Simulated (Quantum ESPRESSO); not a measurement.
# HfO2 (Fm-3m): a volume series of phonon spectra, part 5 of 8

Aim: how the vibrations of HfO2 shift with volume, and the expansion that follows.

Quantum ESPRESSO 7.5; DFT PBEsol, scalar-relativistic, plane waves, GBRV ultrasoft pseudopotentials.

So far. Step 4 (Self-consistent run): On a basis chosen for the relaxed cell the pressure is 0.026 GPa, small enough for phonons. Step 5 (Born charges and dielectric tensor): The Born charges sum to zero within 1.2e-4 e; the rest is removed before use. Acoustic frequencies in this log differ from zero by the error of the sum rule, which ph.x does not impose. This version of ph.x has a suspected fault in its gradient-corrected response, so the tensors carry some doubt.

### Step 6. Forces on a displaced cell

System of this step: HfO2. It takes space group Imm2 (No. 44, orthorhombic). The conventional cell has a = 7.112 Å, b = 10.058 Å, c = 7.112 Å, α = 90.00°, β = 90.00°, γ = 90.00°. Nearest to Hf lie 8 O at 2.16 to 2.19 Å. Nearest to Hf lie 8 O at 2.18 Å. Hf has 8 O at 2.18 Å nearest. Nearest to O lie 4 Hf at 2.16 to 2.18 Å. Farther neighbours and most contacts between anions are not listed.

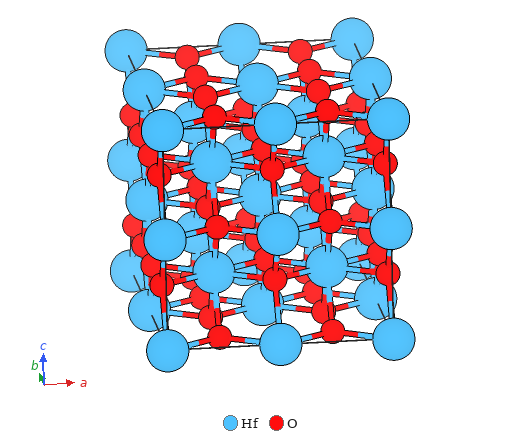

The cell of this step (hafnium blue, oxygen red). Some periodic images of atoms are drawn too.

disp-00001.in

```
&control
   calculation = 'scf'
   prefix = 'x'
   outdir = './tmp'
   pseudo_dir = './pseudo'
   tprnfor = .true.
   disk_io = 'none'
/
&system
   ibrav = 0
   nat = 24
   ntyp = 2
   ecutwfc = 45.0
   ecutrho = 270.0
   occupations = 'fixed'
   nbnd = 98
/
&electrons
   conv_thr = 1.0d-11
   mixing_beta = 0.7
   electron_maxstep = 100
/
ATOMIC_SPECIES
 Hf    178.4900  Hf.upf
 O      15.9990  O.upf
CELL_PARAMETERS angstrom
     0.000000000    5.028958902    5.028958902
     5.028958902    0.000000000    5.028958902
     5.028958902    5.028958902    0.000000000
ATOMIC_POSITIONS crystal
 Hf     0.002812140   0.000000000   0.000000000
 Hf     0.500000000   0.000000000   0.000000000
 Hf     0.000000000   0.500000000   0.000000000
 Hf     0.500000000   0.500000000   0.000000000
 Hf     0.000000000   0.000000000   0.500000000
 Hf     0.500000000   0.000000000   0.500000000
 Hf     0.000000000   0.500000000   0.500000000
 Hf     0.500000000   0.500000000   0.500000000
 O      0.125000000   0.125000000   0.125000000
 O      0.625000000   0.125000000   0.125000000
 O      0.125000000   0.625000000   0.125000000
 O      0.625000000   0.625000000   0.125000000
 O      0.125000000   0.125000000   0.625000000
 O      0.625000000   0.125000000   0.625000000
 O      0.125000000   0.625000000   0.625000000
 O      0.625000000   0.625000000   0.625000000
 O      0.375000000   0.375000000   0.375000000
 O      0.875000000   0.375000000   0.375000000
 O      0.375000000   0.875000000   0.375000000
 O      0.875000000   0.875000000   0.375000000
 O      0.375000000   0.375000000   0.875000000
 O      0.875000000   0.375000000   0.875000000
 O      0.375000000   0.875000000   0.875000000
 O      0.875000000   0.875000000   0.875000000
K_POINTS automatic
 3 3 3 0 0 0
```

Started as:

```bash
> OMP_NUM_THREADS=1 mpirun -n 4 pw.x -nk 4 -in disp-00001.in > disp-00001.out
```

Output:

```text
[banner, memory and clock lines left out]
Program PWSCF v.7.5

     Message from routine setup:
     using ibrav=0 with symmetry is DISCOURAGED, use correct ibrav instead

     G-vector sticks info

     bravais-lattice index     =            0
     lattice parameter (alat)  =      13.4398  a.u.
     unit-cell volume          =    1716.5674 (a.u.)^3
     number of atoms/cell      =           24
     number of atomic types    =            2
     number of electrons       =       192.00
     number of Kohn-Sham states=           98
     kinetic-energy cutoff     =      45.0000  Ry
     charge density cutoff     =     270.0000  Ry
     scf convergence threshold =      1.0E-11
     mixing beta               =       0.7000
     number of iterations used =            8  plain     mixing
     Exchange-correlation= SLA  PW   PSX  PSC
                           (   1   4  10   8   0   0   0)

     celldm(1)=  13.439774  celldm(2)=   0.000000  celldm(3)=   0.000000
     celldm(4)=   0.000000  celldm(5)=   0.000000  celldm(6)=   0.000000

     crystal axes: (cart. coord. in units of alat)
               a(1) = (   0.000000   0.707107   0.707107 )
               a(2) = (   0.707107   0.000000   0.707107 )
               a(3) = (   0.707107   0.707107   0.000000 )

     reciprocal axes: (cart. coord. in units 2 pi/alat)
               b(1) = ( -0.707107  0.707107  0.707107 )
               b(2) = (  0.707107 -0.707107  0.707107 )
               b(3) = (  0.707107  0.707107 -0.707107 )

     PseudoPot. # 1 for Hf read from file:
     ./pseudo/Hf.upf
     Pseudo is Ultrasoft + core correction, Zval = 12.0
     Using radial grid of  921 points,  8 beta functions with:
                l(1) =   0
                l(2) =   0
                l(3) =   0
                l(4) =   1
                l(5) =   1
                l(6) =   2
                l(7) =   2
                l(8) =   3
     Q(r) pseudized with  6 coefficients,  rinner =    1.200   1.200   1.200
                                                       1.200   1.200   1.200
                                                       1.200

     PseudoPot. # 2 for O  read from file:
     ./pseudo/O.upf
     Pseudo is Ultrasoft + core correction, Zval =  6.0
     Using radial grid of  737 points,  5 beta functions with:
                l(1) =   0
                l(2) =   0
                l(3) =   1
                l(4) =   1
                l(5) =   2
     Q(r) pseudized with  8 coefficients,  rinner =    0.900   0.900   0.900
                                                       0.900   0.900

     atomic species   valence    mass     pseudopotential
     Hf               12.00   178.49000     Hf( 1.00)
     O                 6.00    15.99900     O ( 1.00)

      4 Sym. Ops. (no inversion) found

   Cartesian axes

     site n.     atom                  positions (alat units)
         1        Hf     tau(   1) = (   0.0000000   0.0019885   0.0019885  )
         2        Hf     tau(   2) = (   0.0000000   0.3535534   0.3535534  )
         3        Hf     tau(   3) = (   0.3535534   0.0000000   0.3535534  )
         4        Hf     tau(   4) = (   0.3535534   0.3535534   0.7071068  )
         5        Hf     tau(   5) = (   0.3535534   0.3535534   0.0000000  )
         6        Hf     tau(   6) = (   0.3535534   0.7071068   0.3535534  )
         7        Hf     tau(   7) = (   0.7071068   0.3535534   0.3535534  )
         8        Hf     tau(   8) = (   0.7071068   0.7071068   0.7071068  )
         9        O      tau(   9) = (   0.1767767   0.1767767   0.1767767  )
        10        O      tau(  10) = (   0.1767767   0.5303301   0.5303301  )
        11        O      tau(  11) = (   0.5303301   0.1767767   0.5303301  )
        12        O      tau(  12) = (   0.5303301   0.5303301   0.8838835  )
        13        O      tau(  13) = (   0.5303301   0.5303301   0.1767767  )
        14        O      tau(  14) = (   0.5303301   0.8838835   0.5303301  )
        15        O      tau(  15) = (   0.8838835   0.5303301   0.5303301  )
        16        O      tau(  16) = (   0.8838835   0.8838835   0.8838835  )
        17        O      tau(  17) = (   0.5303301   0.5303301   0.5303301  )
        18        O      tau(  18) = (   0.5303301   0.8838835   0.8838835  )
        19        O      tau(  19) = (   0.8838835   0.5303301   0.8838835  )
        20        O      tau(  20) = (   0.8838835   0.8838835   1.2374369  )
        21        O      tau(  21) = (   0.8838835   0.8838835   0.5303301  )
        22        O      tau(  22) = (   0.8838835   1.2374369   0.8838835  )
        23        O      tau(  23) = (   1.2374369   0.8838835   0.8838835  )
        24        O      tau(  24) = (   1.2374369   1.2374369   1.2374369  )

     number of k points=     8
                       cart. coord. in units 2pi/alat
        k(    1) = (   0.0000000   0.0000000   0.0000000), wk =   0.0740741
        k(    2) = (   0.2357023   0.2357023  -0.2357023), wk =   0.2962963
        k(    3) = (   0.4714045   0.0000000  -0.0000000), wk =   0.1481481
        k(    4) = (  -0.0000000  -0.4714045   0.4714045), wk =   0.1481481
        k(    5) = (   0.2357023   0.2357023   0.2357023), wk =   0.2962963
        k(    6) = (  -0.0000000   0.4714045   0.0000000), wk =   0.2962963
        k(    7) = (  -0.4714045  -0.0000000  -0.4714045), wk =   0.5925926
        k(    8) = (   0.0000000   0.4714045   0.4714045), wk =   0.1481481

     Dense  grid:   128421 G-vectors     FFT dimensions: (  72,  72,  72)

     Smooth grid:    70049 G-vectors     FFT dimensions: (  60,  60,  60)

     Initial potential from superposition of free atoms

     starting charge     176.0000, renormalised to     192.0000

     negative rho (up, down):  9.479E-01 0.000E+00
     Starting wfcs are  168 randomized atomic wfcs

     per-process dynamical memory:   165.1 Mb

     Self-consistent Calculation

     iteration #  1     ecut=    45.00 Ry     beta= 0.70
     Davidson diagonalization with overlap
     ethr =  1.00E-02,  avg # of iterations =  2.0

     negative rho (up, down):  8.925E-01 0.000E+00

     total energy              =   -1785.35727680 Ry
     estimated scf accuracy    <       8.36217525 Ry

     iteration #  2     ecut=    45.00 Ry     beta= 0.70
     Davidson diagonalization with overlap
     ethr =  4.36E-03,  avg # of iterations =  3.0

     negative rho (up, down):  9.142E-01 0.000E+00

     total energy              =   -1786.94673104 Ry
     estimated scf accuracy    <       3.61893001 Ry

     iteration #  3     ecut=    45.00 Ry     beta= 0.70
     Davidson diagonalization with overlap
     ethr =  1.88E-03,  avg # of iterations =  2.6

[...]
total energy              =   -1787.85178970 Ry
     estimated scf accuracy    <       0.00000801 Ry

     iteration # 10     ecut=    45.00 Ry     beta= 0.70
     Davidson diagonalization with overlap
     ethr =  4.17E-09,  avg # of iterations =  1.0

     negative rho (up, down):  9.347E-01 0.000E+00

     total energy              =   -1787.85178887 Ry
     estimated scf accuracy    <       0.00000580 Ry

     iteration # 11     ecut=    45.00 Ry     beta= 0.70
     Davidson diagonalization with overlap
     ethr =  3.02E-09,  avg # of iterations =  1.9

     negative rho (up, down):  9.348E-01 0.000E+00

     total energy              =   -1787.85178792 Ry
     estimated scf accuracy    <       0.00000276 Ry

     iteration # 12     ecut=    45.00 Ry     beta= 0.70
     Davidson diagonalization with overlap
     ethr =  1.44E-09,  avg # of iterations =  3.0

     negative rho (up, down):  9.348E-01 0.000E+00

     total energy              =   -1787.85178836 Ry
     estimated scf accuracy    <       0.00000014 Ry

     iteration # 13     ecut=    45.00 Ry     beta= 0.70
     Davidson diagonalization with overlap
     ethr =  7.48E-11,  avg # of iterations =  6.8

     negative rho (up, down):  9.348E-01 0.000E+00

     total energy              =   -1787.85178845 Ry
     estimated scf accuracy    <       0.00000009 Ry

     iteration # 14     ecut=    45.00 Ry     beta= 0.70
     Davidson diagonalization with overlap
     ethr =  4.68E-11,  avg # of iterations =  2.9

     negative rho (up, down):  9.348E-01 0.000E+00

     total energy              =   -1787.85178845 Ry
     estimated scf accuracy    <       0.00000002 Ry

     iteration # 15     ecut=    45.00 Ry     beta= 0.70
     Davidson diagonalization with overlap
     ethr =  1.07E-11,  avg # of iterations =  4.9

     negative rho (up, down):  9.348E-01 0.000E+00

     total energy              =   -1787.85178846 Ry
     estimated scf accuracy    <       0.00000001 Ry

     iteration # 16     ecut=    45.00 Ry     beta= 0.70
     Davidson diagonalization with overlap
     ethr =  5.79E-12,  avg # of iterations =  2.0

     negative rho (up, down):  9.348E-01 0.000E+00

     total energy              =   -1787.85178846 Ry
     estimated scf accuracy    <          3.7E-09 Ry

     iteration # 17     ecut=    45.00 Ry     beta= 0.70
     Davidson diagonalization with overlap
     ethr =  1.92E-12,  avg # of iterations =  3.4

     negative rho (up, down):  9.348E-01 0.000E+00

     total energy              =   -1787.85178846 Ry
     estimated scf accuracy    <          8.1E-10 Ry

     iteration # 18     ecut=    45.00 Ry     beta= 0.70
     Davidson diagonalization with overlap
     ethr =  4.23E-13,  avg # of iterations =  4.0

     negative rho (up, down):  9.348E-01 0.000E+00

     End of self-consistent calculation

          k = 0.0000 0.0000 0.0000 (  8801 PWs)   bands (ev):

   -48.1662 -48.1498 -48.1498 -48.1498 -48.1494 -48.1443 -48.1443 -48.1440
   -17.2262 -17.2261 -17.2259 -17.1982 -17.1981 -17.1980 -17.1979 -16.8397
   -16.8397 -16.8396 -16.8396 -16.8396 -16.8395 -16.7545 -16.7544 -16.7544
   -16.7544 -16.7544 -16.7543 -16.7543 -16.7541 -16.6965 -16.6965 -16.6964
    -6.0796  -4.7951  -4.7949  -4.7935  -4.7935  -4.2534  -4.2519  -4.2507
    -3.7269  -3.7260  -3.7257  -3.5594  -3.5594  -3.5584  -3.5579  -2.8470
     5.9960   5.9961   5.9964   7.1698   7.1698   7.1701   8.2323   8.2323
     8.2324   8.2330   8.2330   8.2335   8.2337   8.2337   9.1631   9.1634
     9.1634   9.1637   9.1637   9.1640   9.5981   9.5996   9.5997   9.6001
     9.8940   9.8940   9.8944   9.8945  10.8387  10.8394  10.8394  10.8396
    10.8399  10.8399  10.8401  10.8402  11.1353  11.1354  11.1354  11.1355
    11.1358  11.1360  12.0917  12.0922  12.0925  12.7206  12.7206  12.7213
    16.4940  16.4942

          k = 0.2357 0.2357-0.2357 (  8766 PWs)   bands (ev):

   -48.1621 -48.1538 -48.1484 -48.1484 -48.1481 -48.1457 -48.1457 -48.1453
   -17.1594 -17.1592 -17.1590 -17.1503 -17.1499 -17.1497 -17.0802 -16.8858
   -16.8843 -16.8828 -16.8385 -16.8372 -16.8357 -16.8300 -16.8186 -16.8184
   -16.8184 -16.7759 -16.7758 -16.7757 -16.7400 -16.7399 -16.7111 -16.7111
[...]
16.9565  16.9685

          k = 0.4714 0.0000-0.0000 (  8748 PWs)   bands (ev):

[...]
16.9796  17.2024

          k =-0.0000-0.4714 0.4714 (  8736 PWs)   bands (ev):

[...]
17.1161  17.1188

          k = 0.2357 0.2357 0.2357 (  8766 PWs)   bands (ev):

[...]
16.9619  16.9649

          k =-0.0000 0.4714 0.0000 (  8748 PWs)   bands (ev):

[...]
16.9706  16.9789

          k =-0.4714-0.0000-0.4714 (  8736 PWs)   bands (ev):

[...]
17.1168  17.2721

          k = 0.0000 0.4714 0.4714 (  8736 PWs)   bands (ev):

[...]
-5.1751  -4.8997  -4.8990  -4.3395  -4.3333  -4.1929  -4.1896  -4.1851
    -3.9446  -3.9251  -3.8786  -3.8763  -3.8613  -3.6619  -3.6619  -3.5008
     7.1118   7.5429   7.5442   7.5656   7.5662   7.5774   7.6574   7.6589
     7.8935   7.8944   7.9508   7.9546   7.9825   8.0979   8.0982   8.4160
     8.8357   8.8362   8.8748   8.8769   9.0445   9.3836   9.4760   9.4769
     9.7132   9.7160   9.9142  10.0992  10.2554  10.2557  10.5908  10.6765
    10.6781  11.0993  11.1004  11.4583  11.4594  11.4601  11.5831  11.5867
    11.7109  11.7126  11.8204  11.8247  11.9146  11.9152  12.0568  12.1420
    17.1171  17.2717

     highest occupied, lowest unoccupied level (ev):    12.7213   16.4940

!    total energy              =   -1787.85178846 Ry
     estimated scf accuracy    <          9.6E-12 Ry

     The total energy is the sum of the following terms:
     one-electron contribution =    -190.65662914 Ry
     hartree contribution      =     216.51201565 Ry
     xc contribution           =    -719.57602767 Ry
     ewald contribution        =   -1094.13114730 Ry

     convergence has been achieved in  18 iterations

     negative rho (up, down):  9.348E-01 0.000E+00

     Forces acting on atoms (cartesian axes, Ry/au):

     atom    1 type  1   force =     0.00000000   -0.00851538   -0.00851538
     atom    2 type  1   force =    -0.00000000    0.00504248    0.00504248
     atom    3 type  1   force =     0.00245892   -0.00250047    0.00258289
     atom    4 type  1   force =    -0.00245892    0.00258289   -0.00250047
     atom    5 type  1   force =     0.00245892    0.00258289   -0.00250047
     atom    6 type  1   force =    -0.00245892   -0.00250047    0.00258289
     atom    7 type  1   force =    -0.00000000    0.00012397    0.00012397
     atom    8 type  1   force =    -0.00000000   -0.00022464   -0.00022464
     atom    9 type  2   force =    -0.00028260    0.00058701    0.00058701
     atom   10 type  2   force =     0.00046220    0.00038466    0.00038466
     atom   11 type  2   force =     0.00000758    0.00084691    0.00087201
     atom   12 type  2   force =     0.00000744   -0.00054966   -0.00054473
     atom   13 type  2   force =     0.00000758    0.00087201    0.00084691
     atom   14 type  2   force =     0.00000744   -0.00054473   -0.00054966
     atom   15 type  2   force =    -0.00059739    0.00005915    0.00005915
     atom   16 type  2   force =     0.00060506    0.00004899    0.00004899
     atom   17 type  2   force =     0.00059739    0.00005915    0.00005915
     atom   18 type  2   force =    -0.00060506    0.00004899    0.00004899
     atom   19 type  2   force =    -0.00000744   -0.00054966   -0.00054473
     atom   20 type  2   force =    -0.00000758    0.00084691    0.00087201
     atom   21 type  2   force =    -0.00000744   -0.00054473   -0.00054966
     atom   22 type  2   force =    -0.00000758    0.00087201    0.00084691
     atom   23 type  2   force =     0.00028260    0.00058701    0.00058701
     atom   24 type  2   force =    -0.00046220    0.00038466    0.00038466

     Total force =     0.016859     Total SCF correction =     0.000002
     Message from routine punch:
     Nothing written, as per user request (disk_io='none')
```

It took 2 min on 4 MPI ranks of Arm Neoverse V2, shared host.

This step gave:

```yaml
gap_on_the_k_mesh: 3.773 eV
```

Force by atom:

```tsv
atom	x (eV/Å)	y (eV/Å)	z (eV/Å)	size
Hf1	0.000	-0.219	-0.219	0.310
Hf2	0.000	0.130	0.130	0.183
Hf3	0.063	-0.064	0.066	0.112
Hf4	-0.063	0.066	-0.064	0.112
Hf5	0.063	0.066	-0.064	0.112
Hf6	-0.063	-0.064	0.066	0.112
Hf7	0.000	0.003	0.003	0.005
Hf8	0.000	-0.006	-0.006	0.008
O9	-0.007	0.015	0.015	0.023
O10	0.012	0.010	0.010	0.018
O11	0.000	0.022	0.022	0.031
O12	0.000	-0.014	-0.014	0.020
O13	0.000	0.022	0.022	0.031
O14	0.000	-0.014	-0.014	0.020
O15	-0.015	0.002	0.002	0.016
O16	0.016	0.001	0.001	0.016
O17	0.015	0.002	0.002	0.016
O18	-0.016	0.001	0.001	0.016
O19	0.000	-0.014	-0.014	0.020
O20	0.000	0.022	0.022	0.031
O21	0.000	-0.014	-0.014	0.020
O22	0.000	0.022	0.022	0.031
O23	0.007	0.015	0.015	0.023
O24	-0.012	0.010	0.010	0.018
```

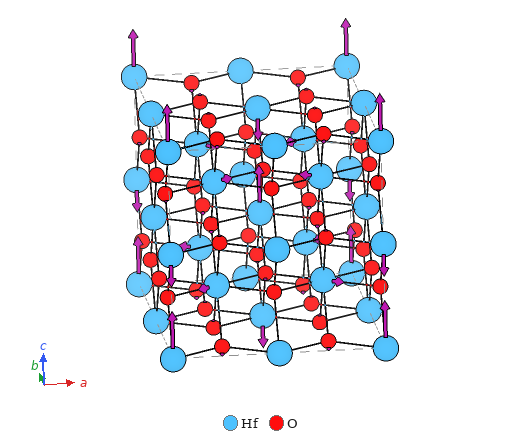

Force as arrows, the longest 0.310 eV/Å. Some periodic images of atoms are drawn too.

At this level the gap is 3.77 eV on the k-mesh of the self-consistent run, which can miss the band edges.

### Step 7. Forces on a displaced cell

One atom (for the harmonic constants) or a pair of atoms (for the cubic ones) is moved by a few hundredths of an ångström; the forces on all atoms give a column of force constants. The threshold is tight because the forces are small.

disp-00002.in, as its differences from disp-00001.in of step 6:

```diff
@@ -30,3 +30,3 @@
 ATOMIC_POSITIONS crystal
- Hf     0.002812140   0.000000000   0.000000000
+ Hf     0.000000000   0.000000000   0.000000000
  Hf     0.500000000   0.000000000   0.000000000
@@ -38,3 +38,3 @@
  Hf     0.500000000   0.500000000   0.500000000
- O      0.125000000   0.125000000   0.125000000
+ O      0.127812140   0.125000000   0.125000000
  O      0.625000000   0.125000000   0.125000000
```

Started as:

```bash
> OMP_NUM_THREADS=1 mpirun -n 4 pw.x -nk 4 -in disp-00002.in > disp-00002.out
```

Output:

```text
[banner, memory and clock lines left out]
Program PWSCF v.7.5

     Message from routine setup:
     using ibrav=0 with symmetry is DISCOURAGED, use correct ibrav instead

     G-vector sticks info

     bravais-lattice index     =            0
     lattice parameter (alat)  =      13.4398  a.u.
     unit-cell volume          =    1716.5674 (a.u.)^3
     number of atoms/cell      =           24
     number of atomic types    =            2
     number of electrons       =       192.00
[...]
atom    1 type  1   force =    -0.00048606    0.00039057    0.00039057
     atom    2 type  1   force =     0.00025949    0.00057901    0.00057901
     atom    3 type  1   force =     0.00000826    0.00084575    0.00087230
[...]
atom   23 type  2   force =     0.00001647   -0.00049665   -0.00049665
     atom   24 type  2   force =    -0.00002594    0.00160832    0.00160832

     Total force =     0.012376     Total SCF correction =     0.000002
     Message from routine punch:
     Nothing written, as per user request (disk_io='none')
[key lines of the parts left out:]
!    total energy              =   -1787.85181714 Ry
convergence has been achieved in  18 iterations
```

Elapsed: 2.9 min, on 4 MPI ranks; 12 min of CPU time.

[end of part 5 of 8]

[Logs are printed without paths, hosts, clocks, repeated set-up lines and the standing remarks that a program may print on its own settings, such as how far it seeks lower states.]

[Hosts, paths, dates, database ids (printed as entryN), source tags and the programs' standing remarks are cut or masked in the printed files.]

[A step with changed settings may run another functional than the one named; its input shows which.]

[Of the runs on displaced cells, only some may be shown.]
